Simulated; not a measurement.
# Band structure of InSe, by element

Two layers of InSe; a = 4.030 Å in the plane. A PBE calculation with spin–orbit coupling by the program (a plane-wave cutoff of 420 eV and 12 × 12 × 1 k-points). The size of the dots shows how much of each state lies on each element, as shares of the weight projected on atoms.

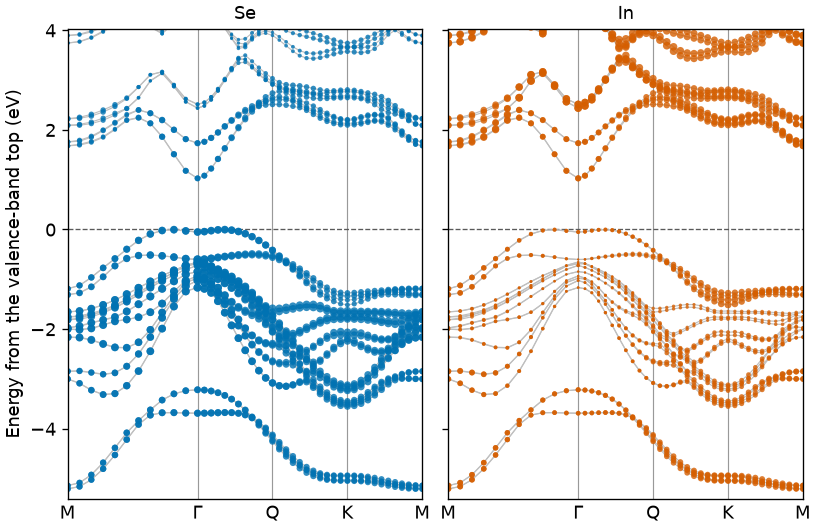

At the valence-band top, between Γ and Q (about 36 % of the way from Γ), 78 % of the weight lies on Se and 22 % on In. At the conduction-band bottom, at Γ, 52 % of the weight lies on In and 48 % on Se. On the lines shown, the highest filled state is between Γ and Q (about 36 % of the way from Γ), the lowest empty one at Γ. That makes an indirect gap of 1.03 eV. Vertical transitions start at 1.08 eV, at Γ. Another maximum, between Γ and M (about 18 % of the way from Γ), lies only 1 meV lower. Gaps from PBE tend to fall short of measured ones, often by a third or more.

Measured cost: 4.2 min on 4 threads of Intel Xeon Platinum 8488C (Sapphire Rapids), shared host (SCF, fields at the nuclei and bands, PBE+D3(BJ), spin-orbit, InSe, 8 atoms, k-mesh 12×12×1, cutoff 420 eV).
